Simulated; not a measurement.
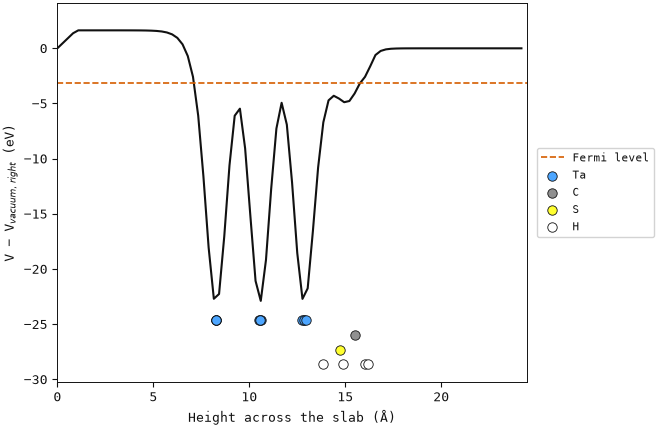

Plane-averaged electrostatic potential energy of an electron across the slab; circles at the bottom mark the heights of the atoms (positions after relaxation).

The material is a (110) slab cut from Ta (Im-3m), of composition Ta₁₂H₄CS (not the bulk's), ended by Ta planes, 18 atoms in the cell.

Computed with an electronic-structure code: DFT PBE+D3(BJ), scalar-relativistic, plane waves, PAW, no spin polarisation, 4×4×1 k mesh, 420 eV cutoff.

What is the work function?

Answer. The work function is 3.16 eV at the right face and 4.79 eV at the left.

How thick are slab and vacuum?

Answer. The outermost atoms are 7.9 Å apart, which leaves 16.5 Å of vacuum in a cell 24.4 Å high.

Do the two faces differ, and what does that say about the slab's dipole?

Answer. The vacuum level is 1.63 eV higher at the left than at the right, so the slab carries a dipole along its normal; the ramp in the vacuum, at or near the edge of the plot, is the dipole correction that keeps each side flat.

Spin-orbit coupling is left out, which matters for Ta.

Run time: the PBE+D3(BJ) relaxation behind this (18 atoms in its input) took 13 min (wall time) on 4 threads of Intel Xeon Platinum 8375C (Ice Lake), with a peak memory of 2.1 GiB. The host was shared, so the time is rough. The program was a development build.
